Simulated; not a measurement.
CH3AlClF: single-point calculation

CH3AlClF, computed with RKS r2SCAN-D4/def2-TZVPP.

The geometry comes from this level: PBE0-D4/def2-TZVP.

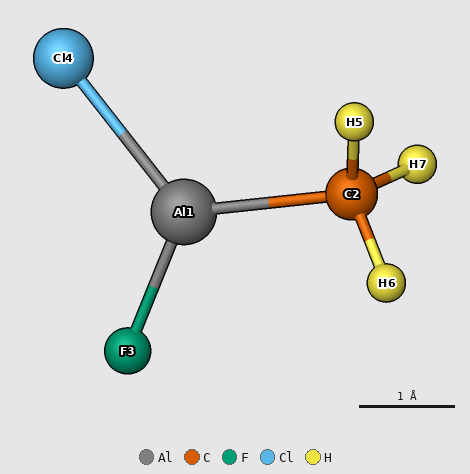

Figure 1. The input geometry (ball-and-stick view, seen at a tilt; atoms are numbered from 1 in the order of the input). Sticks mark near contacts.

## Input file
```yaml
crystal:
  periodic: [false, false, false]
  atoms:
    - {symbol: Al, position_ang: [-1.348332, -0.179812, 0.038258]}
    - {symbol: C, position_ang: [-0.492253, -0.650566, -1.622712]}
    - {symbol: F, position_ang: [-1.443765, -1.248524, 1.284857]}
    - {symbol: Cl, position_ang: [-2.222917, 1.687857, 0.366770]}
    - {symbol: H, position_ang: [0.054626, 0.198584, -2.038919]}
    - {symbol: H, position_ang: [0.196522, -1.488026, -1.495087]}
    - {symbol: H, position_ang: [-1.242261, -0.945490, -2.363105]}
basis:
  gaussian: {orbitals: def2-TZVPP}
hamiltonian: {xc: r2scan, dispersion: d4}
```

Hardware: 8 threads of Arm Neoverse V2, 23 GiB of memory available, shared host.

Command:
```bash
dft run in.yaml --threads 8 --pin off --events-out ev --progress --plain --max-ram 19148MiB
```

## Log
```
Functional definition: r2SCAN
  name "r2SCAN"
  cite "Furness, Kaplan, Ning, Perdew & Sun, J. Phys. Chem. Lett. 11, 8208 (2020) doi:10.1021/acs.jpclett.0c02405"
  cite "Furness, Kaplan, Ning, Perdew & Sun, J. Phys. Chem. Lett. 11, 9248 (2020) doi:10.1021/acs.jpclett.0c03077"
  parent r2scan
  parameter k0 = 0.174
  parameter k1 = 0.065
  parameter a1 = 4.9479
  exchange = r2scan_x(k0 = k0, k1 = k1, a1 = a1)
  correlation = r2scan_c
1076 factors; their error is unknown
mean field evaluation 1: about -22916.0470 eV, gradient 7.0e1 eV
mean field evaluation 2: about -22902.7706 eV, gradient 1.0e2 eV
mean field evaluation 4: about -22925.7518 eV, gradient 7.0e0 eV
mean field evaluation 8: about -22925.8520 eV, gradient 1.7e-1 eV
mean field evaluation 16: about -22925.8324 eV, gradient 1.0e-4 eV
mean field -22925.83239145 eV, -842.5088006984 hartree, gradient 4.1e-5 eV, S^2 0.000000; 0 other end points of the search recorded, 0 dependent functions left out
reference -22925.83240329 eV, -842.5088011336 hartree; 24, 24 occupied and 164, 164 virtual orbitals, 1076 factors
Total energy: -22925.86188743 eV, -842.5098846557 hartree
```

## Results in brief

- outcome: converged
- total energy: −22925.8619 eV
- mean-field energy: −22925.8324 eV
- dispersion energy: −0.0295 eV
- SCF solution under orbital rotations: stable
- wall time: 1.3 s (CPU time 7.7 s)
- peak memory: 0.58 GiB
